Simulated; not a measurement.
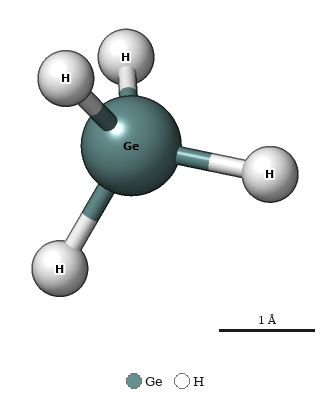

The starting structure (ball-and-stick view, seen at a tilt). Sticks mark near contacts. Bond lengths as drawn: Ge–H 1.53 to 1.54 Å.

GeH₄: geometry relaxation

System: GeH₄.
Method: RKS PBE0-D4/def2-TZVP.

Input file
```yaml
crystal:
  periodic: [false, false, false]
  atoms:
    - {symbol: Ge, position_ang: [-0.232317, 0.066994, 1.252144]}
    - {symbol: H, position_ang: [-0.307292, 0.131403, 2.789203]}
    - {symbol: H, position_ang: [0.335516, -1.301593, 0.853592]}
    - {symbol: H, position_ang: [0.704312, 1.182465, 0.768760]}
    - {symbol: H, position_ang: [-1.636045, 0.256257, 0.672574]}
basis:
  gaussian: {orbitals: def2-TZVP}
hamiltonian: {xc: pbe0, dispersion: d4}
relax: {f_tol: 0.005, max_steps: 200}
```

Run on 4 threads of Arm Neoverse V1, 23 GiB of memory available, shared host.

Run as:
```bash
dft run in.yaml --threads 4 --pin off --events-out ev --progress --plain --max-ram 9574MiB
```

Output
```
Functional definition: PBE0
  name "PBE0"
  cite "Adamo & Barone, J. Chem. Phys. 110, 6158 (1999) doi:10.1063/1.478522"
  cite "Perdew, Burke & Ernzerhof, Phys. Rev. Lett. 77, 3865 (1996) doi:10.1103/PhysRevLett.77.3865"
  parent pbe
  parameter a = 0.25
  parameter kappa = 0.804
  parameter beta = 0.06672455060314922
  exchange = (1 - a)*pbe_x(kappa = kappa, mu = beta*pi^2/3) + a*exact_x
  correlation = pbe_c(beta = beta)
577 factors; their error is unknown
mean field evaluation 1: about -56575.1720 eV, gradient 1.6e1 eV
mean field evaluation 2: about -56575.3086 eV, gradient 1.4e1 eV
mean field evaluation 4: about -56575.4195 eV, gradient 3.0e-1 eV
mean field evaluation 8: about -56575.6910 eV, gradient 5.8e-4 eV
mean field -56575.69096765 eV, -2079.1182946805 hartree, gradient 1.6e-5 eV, S^2 0.000000; 0 other end points of the search recorded, 0 dependent functions left out
the calculation of the forces begins
reference -56575.69099245 eV, -2079.1182955919 hartree; 18, 18 occupied and 54, 54 virtual orbitals, 577 factors
relax step   1: F+E_penalty+E_count = -56575.72622337 eV  Δ(F+E_penalty+E_count) = +0.000e0 eV  max|allowed force component| = 2.473e-1 eV/Å  Δτ_max = 0.0000 Å  (20 SCF iters, accepted)
these checks for a lower state are left out or cut short: starts, cluster_reference, orbital_swaps, neighbouring_geometries, increment
577 factors; their error is unknown
mean field evaluation 16: about -56575.6933 eV, gradient 2.0e-5 eV
mean field -56575.69328181 eV, -2079.1183797242 hartree, gradient 4.1e-5 eV, S^2 0.000000; 0 other end points of the search recorded, 0 dependent functions left out
the calculation of the forces begins
reference -56575.69330665 eV, -2079.1183806371 hartree; 18, 18 occupied and 54, 54 virtual orbitals, 577 factors
relax step   2: F+E_penalty+E_count = -56575.72853707 eV  Δ(F+E_penalty+E_count) = -2.314e-3 eV  max|allowed force component| = 4.134e-2 eV/Å  Δτ_max = 0.0194 Å  (22 SCF iters, accepted)
these checks for a lower state are left out or cut short: starts, cluster_reference, orbital_swaps, neighbouring_geometries, increment
577 factors; their error is unknown
mean field -56575.69345450 eV, -2079.1183860706 hartree, gradient 4.1e-5 eV, S^2 0.000000; 0 other end points of the search recorded, 0 dependent functions left out
the calculation of the forces begins
reference -56575.69347933 eV, -2079.1183869829 hartree; 18, 18 occupied and 54, 54 virtual orbitals, 577 factors
relax step   3: F+E_penalty+E_count = -56575.72871040 eV  Δ(F+E_penalty+E_count) = -1.733e-4 eV  max|allowed force component| = 2.458e-2 eV/Å  Δτ_max = 0.0069 Å  (23 SCF iters, accepted)
these checks for a lower state are left out or cut short: starts, cluster_reference, orbital_swaps, neighbouring_geometries, increment
577 factors; their error is unknown
mean field -56575.69352832 eV, -2079.1183887833 hartree, gradient 3.3e-5 eV, S^2 0.000000; 0 other end points of the search recorded, 0 dependent functions left out
the calculation of the forces begins
reference -56575.69355315 eV, -2079.1183896959 hartree; 18, 18 occupied and 54, 54 virtual orbitals, 577 factors
relax step   4: F+E_penalty+E_count = -56575.72878369 eV  Δ(F+E_penalty+E_count) = -7.329e-5 eV  max|allowed force component| = 7.215e-4 eV/Å  Δτ_max = 0.0015 Å  (16 SCF iters, accepted)
577 factors; their error is unknown
mean field evaluation 32: about -56575.4217 eV, gradient 3.0e-1 eV
```

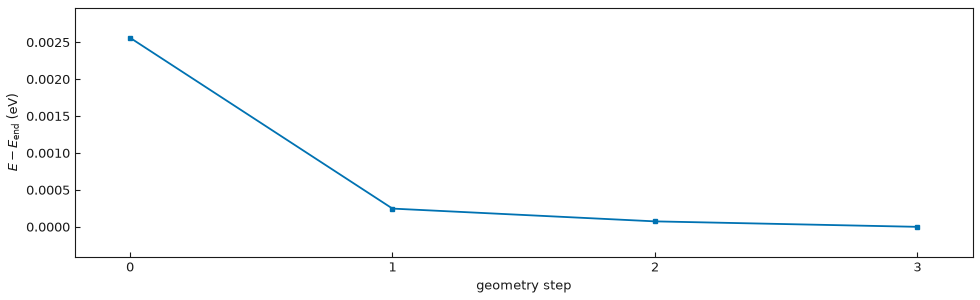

Progress of the relaxation, step by step (the first geometry is step 0 here and step 1 in the log).

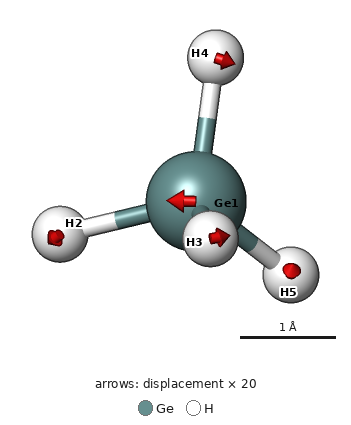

The starting structure with the displacements as red arrows, magnified 20 times (ball-and-stick view, seen at an oblique angle). The two geometries are laid on each other by the best rigid fit. The largest move after the best rigid fit is that of Ge1, 0.016 Å. Largest moves by element: Ge 0.016 Å, H 0.011 Å. Among the contacts that change: Ge1–H2 1.540 → 1.534 Å. The energy falls by 0.003 eV in 3 geometry steps. Largest force component: 0.25 eV/Å at the start, 0.00072 eV/Å at the end. (Atoms are counted from 1 in the order of the input.)

```
mean field -56575.69352832 eV, -2079.1183887833 hartree, gradient 3.3e-5 eV, S^2 0.000000; 1 other end points of the search recorded, 0 dependent functions left out
the calculation of the forces begins
reference -56575.69355315 eV, -2079.1183896959 hartree; 18, 18 occupied and 54, 54 virtual orbitals, 577 factors
Total energy: -56575.72880852 eV, -2079.1196853069 hartree
Atom 0 at    -0.227171     0.067107     1.267275 Å, force     0.000296    -0.000025     0.000071 eV/Å
Atom 1 at    -0.312651     0.132236     2.797844 Å, force     0.000029     0.000005     0.000198 eV/Å
Atom 2 at     0.331623    -1.297658     0.843806 Å, force     0.000143    -0.000432    -0.000007 eV/Å
Atom 3 at     0.699642     1.179222     0.758962 Å, force     0.000253     0.000355    -0.000024 eV/Å
Atom 4 at    -1.627268     0.254618     0.668386 Å, force    -0.000721     0.000097    -0.000237 eV/Å
Dipole moment:    -0.000007     0.000001     0.000017 e Å
```

Trajectory as extended XYZ (Å, eV, eV/Å), 4 frames, from step=1 to step=4
```
5
Properties=species:S:1:pos:R:3:forces:R:3 step=1 energy=-56575.72622
Ge   -0.2323    0.0670    1.2521    0.1006   0.0005   0.2473
H    -0.3073    0.1314    2.7892   -0.0222  -0.0007  -0.0754
H     0.3355   -1.3016    0.8536   -0.0216   0.0129  -0.0569
H     0.7043    1.1825    0.7688   -0.0267  -0.0138  -0.0556
H    -1.6360    0.2563    0.6726   -0.0301   0.0012  -0.0595
5
Properties=species:S:1:pos:R:3:forces:R:3 step=2 energy=-56575.72854
Ge   -0.2263    0.0672    1.2706    0.0092  -0.0008   0.0017
H    -0.3150    0.1326    2.8030    0.0108  -0.0025  -0.0413
H     0.3306   -1.2964    0.8401    0.0043  -0.0021   0.0186
H     0.6984    1.1782    0.7552    0.0037   0.0010   0.0194
H    -1.6235    0.2540    0.6675   -0.0279   0.0045   0.0017
5
Properties=species:S:1:pos:R:3:forces:R:3 step=3 energy=-56575.72871
Ge   -0.2271    0.0671    1.2673    0.0000   0.0000  -0.0001
H    -0.3126    0.1322    2.7965   -0.0011   0.0010   0.0246
H     0.3311   -1.2964    0.8441    0.0094  -0.0227  -0.0066
H     0.6988    1.1782    0.7594    0.0155   0.0185  -0.0080
H    -1.6259    0.2544    0.6689   -0.0237   0.0032  -0.0099
5
Properties=species:S:1:pos:R:3:forces:R:3 step=4 energy=-56575.72878
Ge   -0.2272    0.0671    1.2673    0.0003   0.0000   0.0001
H    -0.3127    0.1322    2.7978    0.0000   0.0000   0.0002
H     0.3316   -1.2977    0.8438    0.0001  -0.0004   0.0000
H     0.6996    1.1792    0.7590    0.0003   0.0004   0.0000
H    -1.6273    0.2546    0.6684   -0.0007   0.0001  -0.0002
```

Summary

```tsv
quantity	value
outcome	converged
total energy	−56575.7288 eV
mean-field energy	−56575.6936 eV
dispersion energy	−0.0353 eV
SCF solution under orbital rotations	stable
largest force (length of the vector) at the end	0.001 eV/Å
dipole moment	0.00 D
wall time	1.7 s (CPU time 5.7 s)
peak memory	0.41 GiB
```
